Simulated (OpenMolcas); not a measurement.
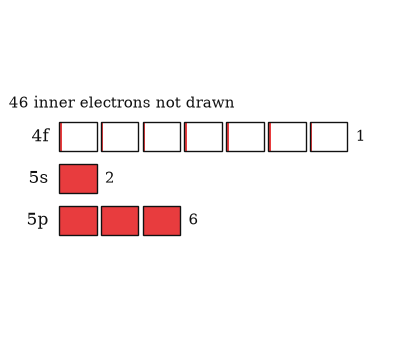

The outer shells of the leading configuration of the lowest level: a box for each of the 2l + 1 orbitals, shaded by the share of the shell that is filled, with the electron count at the right.

# Multiconfigurational calculation for Ce³⁺

System: Ce³⁺, among 8 point charges of −1.5 e at 3.06 Å, cube (Oh), whose field is part of the energies.
Method: state-averaged SS-CASPT2, IPEA shift 0.25, imaginary shift 0.1 hartree, closed shells 5s 5p correlated, active space 1 electron in the shell 4f, basis ANO-RCC-VDZP, DKH2 scalar Hamiltonian, spin-orbit coupling by RASSI with atomic mean-field integrals (OpenMolcas).

## The input
```
&GATEWAY
Coord
1

Ce 0.0 0.0 0.0
Basis=ANO-RCC-VDZP
Group=XYZ
NoMove
AngMom=0.0 0.0 0.0
AMFI
XField
4 Angstrom 0
1.766692 1.766692 1.766692 -1.500000
1.766692 1.766692 -1.766692 -1.500000
1.766692 -1.766692 1.766692 -1.500000
1.766692 -1.766692 -1.766692 -1.500000
&SEWARD
&RASSCF
FileOrb=start.orb
Symmetry=2
Spin=2
nActEl=1 0 0
Inactive=15 12
Ras2=0 7
CIRoot=7 7 1
SDav=7
CIMx=300
Iter=120 100
PrWF=0.3
OrbListing=Nothing
MaxOrb=0
>>> COPY $Project.JobIph JOB001
&RASSI
NrOfJobIphs=1 7
1 2 3 4 5 6 7
IphNames
JOB001
EJob
SpinOrbit
DIPRint=1.0
SOCoupling=1000.0
Subsets=2
Property=9
'ANGMOM' 1 'ANGMOM' 2 'ANGMOM' 3 'MLTPL  1' 1 'MLTPL  1' 2 'MLTPL  1' 3
'AMFI' 1 'AMFI' 2 'AMFI' 3
SOProperty=3
'ANGMOM' 1 'ANGMOM' 2 'ANGMOM' 3
>>> COPY JOB001 $Project.JobIph
&CASPT2
Multistate=7 1 2 3 4 5 6 7
NoMult
Frozen=14 9
IPEA=0.25
Imaginary=0.1
MaxIter=60
WThr=0.0 0.3 0.05
PrWF=0.5
NoMix
```

The file start.orb holds starting orbitals from an earlier step. A driver script formed the levels outside the program, from RASSI's spin-orbit matrix and the CASPT2 energies (for multi-state variants, the effective Hamiltonian), averaged over the components of each term or state. The log and the time are those of the CASPT2 step.

Hardware: 1 thread of Arm Neoverse V1, 24 GiB of memory available, shared host.

Launched with:
```bash
OMP_NUM_THREADS=1 MOLCAS_MEM=2252 MOLCAS_PROJECT=a pymolcas a.inp > a.log  # once for each step of the input, in one work folder
```

## Log (extracts)
```
--- CASPT2 ---
Orbital specifications:
      -----------------------

      Symmetry species                           1   2
                                                ag  au
      Frozen orbitals                           14   9
      Inactive orbitals                          1   3
      Active orbitals                            0   7
      Secondary orbitals                        21  13
      Deleted orbitals                           0   0
      Number of basis functions                 36  32
Type of calculation                        SS-CASPT2
      Fock operator                              state-specific
      IPEA shift                                 0.25
      Real shift                                 0.00
      Imaginary shift                            0.10
      The input orbitals will be transformed to quasi-canonical
Reference energy:       -8858.2751931385
      E2 (Non-variational):      -0.1705538912
      Shift correction:          -0.0001753188
      E2 (Variational):          -0.1707292100
      Total energy:           -8858.4459223485
      Residual norm:              0.0000005208
      Reference weight:           0.94970
      Contributions to the CASPT2 correlation energy
      Active & Virtual Only:          0.0000000000
      One Inactive Excited:          -0.0253345037
      Two Inactive Excited:          -0.1452193875
Reference energy:       -8858.2751931385
      E2 (Non-variational):      -0.1709425672
      Shift correction:          -0.0001774897
      E2 (Variational):          -0.1711200569
      Total energy:           -8858.4463131954
      Residual norm:              0.0000005642
      Reference weight:           0.94942
      Contributions to the CASPT2 correlation energy
      Active & Virtual Only:          0.0000000000
      One Inactive Excited:          -0.0257235044
      Two Inactive Excited:          -0.1452190628
::    CASPT2 Root  1     Total energy:  -8858.44592235
::    CASPT2 Root  2     Total energy:  -8858.44631320
::    CASPT2 Root  3     Total energy:  -8858.44641263
::    CASPT2 Root  4     Total energy:  -8858.44593555
::    CASPT2 Root  5     Total energy:  -8858.44596117
::    CASPT2 Root  6     Total energy:  -8858.44596423
::    CASPT2 Root  7     Total energy:  -8858.44349676
```

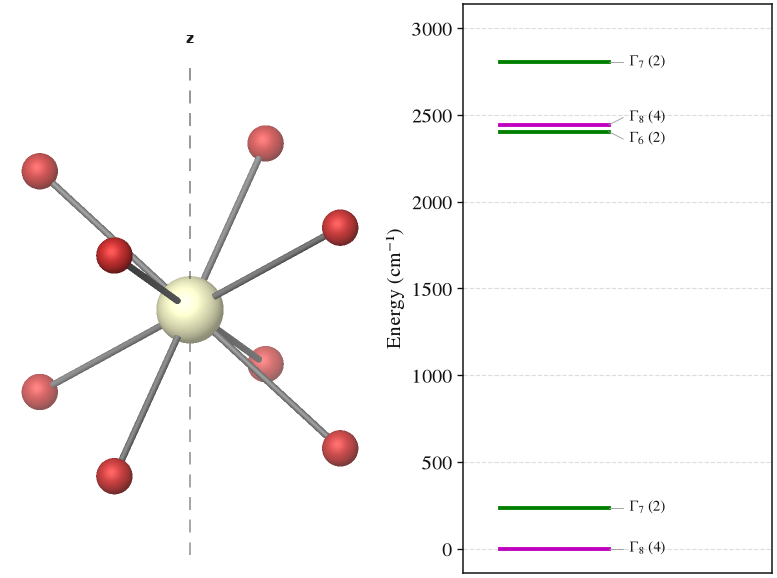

Ce³⁺ (4f) among 8 point charges of −1.5 e at 3.06 Å, arranged as: cube (Oh), with its levels. Labels give the representation in O, Td, D4 or D3 as the site allows (double group for half-integer spin) where it could be assigned and, in brackets, the degeneracy; spin-free states, where drawn, share the zero of the spin-orbit levels. The ground level is Γ₈, 4-fold degenerate, 100 % from states of spin multiplicity 2, effective J = 2.50, with |mJ| = 1/2 the largest share (50 %). The next level lies at 236 cm⁻¹ (Γ₇). The lowest J multiplet spreads over 236 cm⁻¹.

## Summary

| quantity | value |
| --- | --- |
| outcome | converged |
| energy of the lowest spin-free term | −8858.44622 hartree |
| energy of the lowest spin-orbit level | −8858.45244 hartree |
| CASPT2 correlation energy | −0.1710 hartree |
| largest spread among components of a term | 107.6 cm⁻¹ |
| lowest reference weight | 0.949 |
| wall time | 1.5 s |

## Notes

The components of ²T1, which symmetry makes degenerate, are split by 108 cm⁻¹ in CASPT2. This is an artefact; the levels of such states rest on averages and are uncertain by about as much. Limits: point charges have no covalency.
